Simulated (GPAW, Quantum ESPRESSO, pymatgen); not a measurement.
**Which functional reproduces the cell of Titanium?**

A determination of Titanium (Acta Geologica Sinica 87 1275 2013; from the Crystallography Open Database) has the symmetry P6_3/mmc by its coordinates and, in the standard setting, a = 2.9500 Å, c = 4.6860 Å; the temperature isn't stated. Of 1 other database entry left by a screen for date, conditions and known doubts (one for each paper, copies merged, outliers from papers on other subjects dropped), 1 agrees within 0.3 % on the edges; its volume differs by -0.1 %. An edge of 2.9536 Å at 298 K is reported in arxiv:2402.07147. The database also has entries of this formula in Im-3m, Fm-3m and P6/mmm, which weren't examined. The calculations give a static lattice, without the thermal and zero-point expansion that the measured cell holds, so a cell somewhat smaller than measured can be the better one. How near does each level of theory come, and at what cost?

Method: plane-wave DFT, scalar-relativistic, without spin-orbit coupling; levels PBE, LDA, vdW-DF-cx, rVV10, rev-vdW-DF2 and PBE-D3(BJ), program as each step says, in Quantum ESPRESSO 7.5.

**1. Starting point**

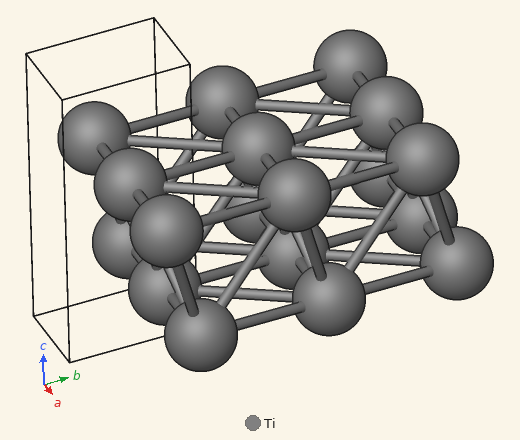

The cell as given, slightly off an axis (titanium grey). 3×3×1 cells are drawn.

Coordinates:

```cif
data_structure
_symmetry_space_group_name_H-M 'P 1'
_symmetry_Int_Tables_number 1
_cell_length_a 2.9500
_cell_length_b 2.9500
_cell_length_c 4.6860
_cell_angle_alpha 90.000
_cell_angle_beta 90.000
_cell_angle_gamma 120.000
_cell_volume 35.32
loop_
_atom_site_label
_atom_site_type_symbol
_atom_site_fract_x
_atom_site_fract_y
_atom_site_fract_z
_atom_site_occupancy
Ti1 Ti 0.33333 0.66667 0.25000 1
Ti2 Ti 0.66667 0.33333 0.75000 1
```

**2. PBE, the base run (Quantum ESPRESSO, GBRV 1.5 ultrasoft)**

PBE is the base level; it sets the cell against which the other runs are read. The cutoff is 544 eV.

File pw.in:

```
&control
  calculation = 'vc-relax'
  pseudo_dir = './'
  outdir = './tmp'
  disk_io = 'none'
  tstress = .true.
  tprnfor = .true.
  forc_conv_thr = 3.89e-04
  etot_conv_thr = 1.0e-4
  nstep = 60
/
&system
  ibrav = 0
  nat = 2
  ntyp = 1
  ecutwfc = 40
  ecutrho = 240
  occupations = 'smearing'
  smearing = 'fd'
  degauss = 0.00367
/
&electrons
  conv_thr = 1.0e-08
  mixing_beta = 0.4
  electron_maxstep = 120
/
&ions
/
&cell
  press_conv_thr = 0.15
/
ATOMIC_SPECIES
  Ti 47.867 ti_pbe_v1.4.uspp.F.UPF
CELL_PARAMETERS angstrom
  2.95000000 0.00000000 0.00000000
  -1.47500000 2.55477494 0.00000000
  0.00000000 0.00000000 4.68600000
ATOMIC_POSITIONS crystal
  Ti 0.33333333 0.66666667 0.25000000
  Ti 0.66666667 0.33333333 0.75000000
K_POINTS automatic
  13 13 7 0 0 0
```

Launch:

```
$ OMP_NUM_THREADS=1 mpirun -n 4 pw.x -nk 4 -in pw.in > pw.x.log
```

The program printed:

```text
Program PWSCF v.7.5 starts

     This program is part of the open-source Quantum ESPRESSO suite
     for quantum simulation of materials; please cite
         "P. Giannozzi et al., J. Phys.:Condens. Matter 21 395502 (2009);
         "P. Giannozzi et al., J. Phys.:Condens. Matter 29 465901 (2017);
         "P. Giannozzi et al., J. Chem. Phys. 152 154105 (2020);
          URL
     in publications or presentations arising from this work. More details at

     Parallel version (MPI & OpenMP), running on       4 processor cores
     Number of MPI processes:                 4
     Threads/MPI process:                     1

     MPI processes distributed on     1 nodes
     96209 MiB available memory on the printing compute node when the environment starts

     Current dimensions of program PWSCF are:
     Max number of different atomic species (ntypx) = 10
     Max number of k-points (npk) =  40000
     Max angular momentum in pseudopotentials (lmaxx) =  4
     Message from routine setup:
     using ibrav=0 with symmetry is DISCOURAGED, use correct ibrav instead

     K-points division:     npool     =       4
     Subspace diagonalization in iterative solution of the eigenvalue problem:
     a serial algorithm will be used

     G-vector sticks info
     --------------------
     sticks:   dense  smooth     PW     G-vecs:    dense   smooth      PW
     Sum         511     349    109                14989     8147    1411

     Using Slab Decomposition

     bravais-lattice index     =            0
     lattice parameter (alat)  =       5.5747  a.u.
     unit-cell volume          =     238.3272 (a.u.)^3
     number of atoms/cell      =            2
     number of atomic types    =            1
     number of electrons       =        24.00
     number of Kohn-Sham states=           16
     kinetic-energy cutoff     =      40.0000  Ry
     charge density cutoff     =     240.0000  Ry
     scf convergence threshold =      1.0E-08
     mixing beta               =       0.4000
     number of iterations used =            8  plain     mixing
     energy convergence thresh.=      1.0E-04
     force convergence thresh. =      3.9E-04
     press convergence thresh. =      1.5E-01
     Exchange-correlation=  SLA  PW   PBX  PBC
                           (   1   4   3   4   0   0   0)
     nstep                     =           60

     celldm(1)=   5.574692  celldm(2)=   0.000000  celldm(3)=   0.000000
     celldm(4)=   0.000000  celldm(5)=   0.000000  celldm(6)=   0.000000

     crystal axes: (cart. coord. in units of alat)
               a(1) = (   1.000000   0.000000   0.000000 )
               a(2) = (  -0.500000   0.866025   0.000000 )
               a(3) = (   0.000000   0.000000   1.588475 )

     reciprocal axes: (cart. coord. in units 2 pi/alat)
               b(1) = (  1.000000  0.577350 -0.000000 )
               b(2) = (  0.000000  1.154701  0.000000 )
               b(3) = (  0.000000 -0.000000  0.629535 )

     PseudoPot. # 1 for Ti read from file:
     ./ti_pbe_v1.4.uspp.F.UPF
     Pseudo is Ultrasoft + core correction, Zval = 12.0
     Generated by new atomic code, or converted to UPF format
     Using radial grid of  851 points,  6 beta functions with:
                l(1) =   0
                l(2) =   0
                l(3) =   1
                l(4) =   1
                l(5) =   2
                l(6) =   2
     Q(r) pseudized with  6 coefficients,  rinner =    1.000   1.000   1.000
                                                       1.000   1.000

     atomic species   valence    mass     pseudopotential
     Ti               12.00    47.86700     Ti( 1.00)

     24 Sym. Ops., with inversion, found (12 have fractional translation)

   Cartesian axes

     site n.     atom                  positions (alat units)
         1        Ti     tau(   1) = (  -0.0000000   0.5773503   0.3971186  )
         2        Ti     tau(   2) = (   0.5000000   0.2886751   1.1913559  )

     number of k points=    84  Fermi-Dirac smearing, width (Ry)=  0.0037
     [... k-point list left out ...]

     Dense  grid:    14989 G-vectors     FFT dimensions: (  27,  27,  48)

     Smooth grid:     8147 G-vectors     FFT dimensions: (  24,  24,  36)

     Estimated max dynamical RAM per process >      28.68 MB

     Estimated total dynamical RAM >     103.73 MB

     Check: negative core charge=   -0.000010

     Initial potential from superposition of free atoms

     starting charge      21.9999, renormalised to      24.0000

     negative rho (up, down):  3.356E-03 0.000E+00
     Starting wfcs are   20 randomized atomic wfcs

     total cpu time spent up to now is        0.6 secs

     per-process dynamical memory:    20.1 Mb

     Self-consistent Calculation

     iteration #  1     ecut=    40.00 Ry     beta= 0.40
     Davidson diagonalization with overlap
     ethr =  1.00E-02,  avg # of iterations =  3.8

     negative rho (up, down):  3.388E-03 0.000E+00

     total cpu time spent up to now is        1.3 secs

     total energy              =    -238.31137425 Ry
     estimated scf accuracy    <       1.26498479 Ry

     iteration #  2     ecut=    40.00 Ry     beta= 0.40
     Davidson diagonalization with overlap
     ethr =  5.27E-03,  avg # of iterations =  2.0

[...]
kinetic-energy cutoff     =      40.0000  Ry
     charge density cutoff     =     240.0000  Ry
     scf convergence threshold =      1.0E-10
     mixing beta               =       0.4000
     number of iterations used =            8  plain     mixing
     press convergence thresh. =      1.5E-01
     Exchange-correlation=  SLA  PW   PBX  PBC
                           (   1   4   3   4   0   0   0)

     celldm(1)=   5.574692  celldm(2)=   0.000000  celldm(3)=   0.000000
     celldm(4)=   0.000000  celldm(5)=   0.000000  celldm(6)=   0.000000

     crystal axes: (cart. coord. in units of alat)
               a(1) = (   0.996021   0.000000   0.000000 )
               a(2) = (  -0.498010   0.862579   0.000000 )
               a(3) = (  -0.000000  -0.000000   1.577173 )

     reciprocal axes: (cart. coord. in units 2 pi/alat)
               b(1) = (  1.003995  0.579657  0.000000 )
               b(2) = ( -0.000000  1.159314  0.000000 )
               b(3) = ( -0.000000 -0.000000  0.634046 )

     PseudoPot. # 1 for Ti read from file:
     ./ti_pbe_v1.4.uspp.F.UPF
     Pseudo is Ultrasoft + core correction, Zval = 12.0
     Generated by new atomic code, or converted to UPF format
     Using radial grid of  851 points,  6 beta functions with:
                l(1) =   0
                l(2) =   0
                l(3) =   1
                l(4) =   1
                l(5) =   2
                l(6) =   2
     Q(r) pseudized with  6 coefficients,  rinner =    1.000   1.000   1.000
                                                       1.000   1.000

     atomic species   valence    mass     pseudopotential
     Ti               12.00    47.86700     Ti( 1.00)

     24 Sym. Ops., with inversion, found (12 have fractional translation)

   Cartesian axes

     site n.     atom                  positions (alat units)
         1        Ti     tau(   1) = (  -0.0000000   0.5750528   0.3942931  )
         2        Ti     tau(   2) = (   0.4980104   0.2875264   1.1828794  )

     number of k points=    84  Fermi-Dirac smearing, width (Ry)=  0.0037
     [... k-point list left out ...]

     Dense  grid:    14797 G-vectors     FFT dimensions: (  27,  27,  48)

     Smooth grid:     8075 G-vectors     FFT dimensions: (  24,  24,  36)

     Estimated max dynamical RAM per process >      28.47 MB

     Estimated total dynamical RAM >     103.06 MB

     Check: negative core charge=   -0.000010

     Initial potential from superposition of free atoms

     starting charge      21.9999, renormalised to      24.0000

[...]
Starting wfcs are   20 randomized atomic wfcs

[...]
per-process dynamical memory:    33.1 Mb

     Self-consistent Calculation

[...]
c_bands:  1 eigenvalues not converged
     c_bands:  3 eigenvalues not converged
     c_bands:  1 eigenvalues not converged
     c_bands:  1 eigenvalues not converged
[...]
total energy              =    -238.50171569 Ry
[...]
iteration #  9     ecut=    40.00 Ry     beta= 0.40
     Davidson diagonalization with overlap
     ethr =  2.28E-09,  avg # of iterations =  2.5

[...]
total cpu time spent up to now is       34.3 secs

     total energy              =    -238.50171580 Ry
     estimated scf accuracy    <       0.00000002 Ry

     iteration # 10     ecut=    40.00 Ry     beta= 0.40
     Davidson diagonalization with overlap
     ethr =  7.65E-11,  avg # of iterations =  4.5

[...]
total cpu time spent up to now is       34.9 secs

     total energy              =    -238.50171581 Ry
     estimated scf accuracy    <       0.00000002 Ry

     iteration # 11     ecut=    40.00 Ry     beta= 0.40
     Davidson diagonalization with overlap
     ethr =  7.65E-11,  avg # of iterations =  2.1

     negative rho (up, down):  2.427E-03 0.000E+00

     total cpu time spent up to now is       35.4 secs

     total energy              =    -238.50171581 Ry
     estimated scf accuracy    <          1.3E-09 Ry

     iteration # 12     ecut=    40.00 Ry     beta= 0.40
     Davidson diagonalization with overlap
     ethr =  5.61E-12,  avg # of iterations =  4.4

     negative rho (up, down):  2.427E-03 0.000E+00

     total cpu time spent up to now is       36.1 secs

     total energy              =    -238.50171581 Ry
     estimated scf accuracy    <          7.8E-10 Ry

     iteration # 13     ecut=    40.00 Ry     beta= 0.40
     Davidson diagonalization with overlap
     ethr =  3.23E-12,  avg # of iterations =  2.0

     negative rho (up, down):  2.427E-03 0.000E+00

     total cpu time spent up to now is       36.6 secs

     End of self-consistent calculation
     [... eigenvalues left out ...]
     the Fermi energy is    13.3889 ev

!    total energy              =    -238.50171581 Ry
     estimated scf accuracy    <          6.9E-11 Ry
     smearing contrib. (-TS)   =      -0.00131968 Ry
     internal energy E=F+TS    =    -238.50039613 Ry

     The total energy is F=E-TS. E is the sum of the following terms:
     one-electron contribution =     -81.08954837 Ry
     hartree contribution      =      48.52447721 Ry
     xc contribution           =     -36.07443898 Ry
     ewald contribution        =    -169.86088600 Ry

     convergence has been achieved in  13 iterations

     negative rho (up, down):  2.427E-03 0.000E+00

     Forces acting on atoms (cartesian axes, Ry/au):

     atom    1 type  1   force =     0.00000000    0.00000000    0.00000000
     atom    2 type  1   force =    -0.00000000   -0.00000000   -0.00000000

     Total force =     0.000000     Total SCF correction =     0.000000

     Computing stress (Cartesian axis) and pressure

     negative rho (up, down):  2.427E-03 0.000E+00
          total   stress  (Ry/bohr**3)                   (kbar)     P=       -0.08
  -0.00000052  -0.00000000   0.00000000           -0.08       -0.00        0.00
  -0.00000000  -0.00000052   0.00000000           -0.00       -0.08        0.00
   0.00000000   0.00000000  -0.00000067            0.00        0.00       -0.10

     Message from routine punch:
     Nothing written, as per user request (disk_io='none')

     [... timings left out ...]
=------------------------------------------------------------------------------=
   JOB DONE.
=------------------------------------------------------------------------------=
```

It took 37 s on 4 MPI ranks of Arm Neoverse V1, shared host; peak memory 0.26 GiB.

Step by step:

| step | energy less that of the first step (eV) | largest force (eV/Å) | volume (Å³) |
| --- | --- | --- | --- |
| 1 | 0.0000 | 0.0000 | 35.32 |
| 2 | -0.0023 | 0.0000 | 35.02 |
| 3 | -0.0029 | 0.0000 | 34.78 |
| 4 | -0.0029 | 0.0000 | 34.78 |
| 5 | -0.0029 | 0.0000 | 34.78 |
| 6 | -0.0029 | 0.0000 | 34.79 |
| 7 | -0.0029 | 0.0000 | 34.79 |
| 8 | -0.0028 | 0.0000 | 34.79 |

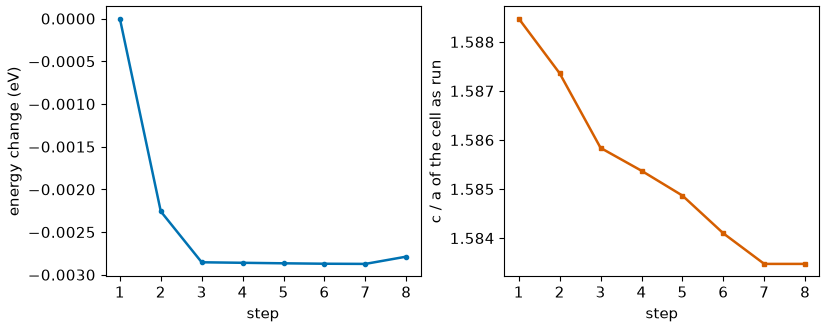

Energy and cell shape along the relaxation.

| conventional cell, symmetrised | before | after | change |
| --- | --- | --- | --- |
| a (Å) | 2.950 | 2.938 | -0.4 % |
| b (Å) | 2.950 | 2.938 | -0.4 % |
| c (Å) | 4.686 | 4.653 | -0.7 % |
| volume (Å³/atom) | 17.66 | 17.39 | -1.5 % |

Final coordinates:

```
CELL_PARAMETERS angstrom
2.93826 0.00000 0.00000
-1.46913 2.54461 0.00000
0.00000 0.00000 4.65266
ATOMIC_POSITIONS crystal
Ti 0.33333 0.66667 0.25000
Ti 0.66667 0.33333 0.75000
```

Quantum ESPRESSO ends a cell relaxation with one calculation on a basis chosen anew, whose energy isn't comparable with those of the walk. The program keeps the symmetry of the start, so no distortion to lower symmetry was tested.

Conventional cell: a = 2.9383 Å (-0.40 %), c = 4.6527 Å (-0.71 %); volume 17.393 Å³ an atom.

PBE: volume error -1.5 %.

**3. LDA**

The local density approximation comes next; it usually gives cells that are too small.

pw.in: that of step 2 with these lines changed.

```diff
@@ -32,3 +32,3 @@
 ATOMIC_SPECIES
-  Ti 47.867 ti_pbe_v1.4.uspp.F.UPF
+  Ti 47.867 ti_lda_v1.4.uspp.F.UPF
 CELL_PARAMETERS angstrom
```

The program printed:

```text
[banner, memory and clock lines left out]
Program PWSCF v.7.5 starts

          URL

     Message from routine setup:
     using ibrav=0 with symmetry is DISCOURAGED, use correct ibrav instead

     G-vector sticks info

     bravais-lattice index     =            0
     lattice parameter (alat)  =       5.5747  a.u.
     unit-cell volume          =     238.3272 (a.u.)^3
     number of atoms/cell      =            2
[...]
negative rho (up, down):  1.673E-03 0.000E+00
          total   stress  (Ry/bohr**3)                   (kbar)     P=       -0.10
[...]
0.00000000  -0.00000069   0.00000000            0.00       -0.10        0.00
   0.00000000   0.00000000  -0.00000073            0.00        0.00       -0.11

     Message from routine punch:
     Nothing written, as per user request (disk_io='none')

     [... timings left out ...]
Note: The following floating-point exceptions are signalling: IEEE_UNDERFLOW_FLAG
[key lines of the parts left out:]
!    total energy              =    -238.47975150 Ry
the Fermi energy is    14.3107 ev
convergence has been achieved in  13 iterations
```

The job ended after 42 s (4 MPI ranks; peak memory 0.26 GiB).

Conventional cell: a = 2.8612 Å (-3.01 %), c = 4.5465 Å (-2.98 %); volume 16.116 Å³ an atom.

LDA: volume error -8.7 %, against -1.5 % for PBE; the edges move by 2.62 % at most.

**4. vdW-DF-cx**

vdW-DF-cx is a nonlocal functional that holds dispersion in the density itself; it runs on the PBE potentials.

pw.in: that of step 3 with these lines changed.

```diff
@@ -20,2 +20,3 @@
   degauss = 0.00367
+  input_dft = 'vdw-df-cx'
 /
@@ -32,3 +33,3 @@
 ATOMIC_SPECIES
-  Ti 47.867 ti_lda_v1.4.uspp.F.UPF
+  Ti 47.867 ti_pbe_v1.4.uspp.F.UPF
 CELL_PARAMETERS angstrom
```

The program printed:

```text
[banner, memory and clock lines left out]
Program PWSCF v.7.5 starts

          URL

     IMPORTANT: XC functional enforced from input :
     Exchange-correlation= VDW-DF-CX
                           (   1   4  27   0   1   0   0)
     Any further DFT definition will be discarded
     Please, verify this is what you really want

     Message from routine setup:
     using ibrav=0 with symmetry is DISCOURAGED, use correct ibrav instead

[...]
0.00000000   0.00000000   0.00000033            0.00        0.00        0.05

     Message from routine punch:
     Nothing written, as per user request (disk_io='none')

     [... timings left out ...]
Note: The following floating-point exceptions are signalling: IEEE_UNDERFLOW_FLAG
Note: The following floating-point exceptions are signalling: IEEE_UNDERFLOW_FLAG
Note: The following floating-point exceptions are signalling: IEEE_UNDERFLOW_FLAG
Note: The following floating-point exceptions are signalling: IEEE_UNDERFLOW_FLAG
[key lines of the parts left out:]
!    total energy              =    -238.39321453 Ry
the Fermi energy is    13.8717 ev
convergence has been achieved in  11 iterations
```

The job ended after 58 s (4 MPI ranks; peak memory 0.33 GiB).

Conventional cell: a = 2.9020 Å (-1.63 %), c = 4.6000 Å (-1.84 %); volume 16.775 Å³ an atom.

vdW-DF-cx: volume error -5.0 %, against -1.5 % for PBE; the edges move by 1.23 % at most.

**5. rVV10**

rVV10 joins a stiff exchange to a nonlocal correlation term; it runs on the PBE potentials.

pw.in: that of step 4 with these lines changed.

```diff
@@ -20,3 +20,3 @@
   degauss = 0.00367
-  input_dft = 'vdw-df-cx'
+  input_dft = 'rvv10'
 /
```

The program printed:

```text
[banner, memory and clock lines left out]
Program PWSCF v.7.5 starts

          URL

     IMPORTANT: XC functional enforced from input :
     Exchange-correlation= RVV10
                           (   1   4  13   4  26   0   0)
     Any further DFT definition will be discarded
     Please, verify this is what you really want

     Message from routine setup:
     using ibrav=0 with symmetry is DISCOURAGED, use correct ibrav instead

     G-vector sticks info
[...]
Computing stress (Cartesian axis) and pressure

     negative rho (up, down):  2.443E-03 0.000E+00
          total   stress  (Ry/bohr**3)                   (kbar)     P=       -0.19
[...]
0.00000000  -0.00000110   0.00000000            0.00       -0.16        0.00
   0.00000000   0.00000000  -0.00000165            0.00        0.00       -0.24

     Message from routine punch:
     Nothing written, as per user request (disk_io='none')

     [... timings left out ...]
[key lines of the parts left out:]
!    total energy              =    -238.71464076 Ry
the Fermi energy is    13.3990 ev
convergence has been achieved in  11 iterations
```

The job ended after 40 s (4 MPI ranks; peak memory 0.33 GiB; 2.7 min of CPU time).

Conventional cell: a = 2.9363 Å (-0.46 %), c = 4.6561 Å (-0.64 %); volume 17.383 Å³ an atom.

rVV10: volume error -1.6 %, against -1.5 % for PBE; the edges move by 0.07 % at most.

(Part 1 of 2 ends here.)

[Logs are printed without paths, hosts, clocks, repeated set-up lines and the standing remarks that a program may print on its own settings, such as how far it seeks lower states.]

[Hosts, paths, dates, database ids (printed as entryN), source tags and the programs' standing remarks are cut or masked in the printed files.]

[Quantum ESPRESSO's closing line is left out.]
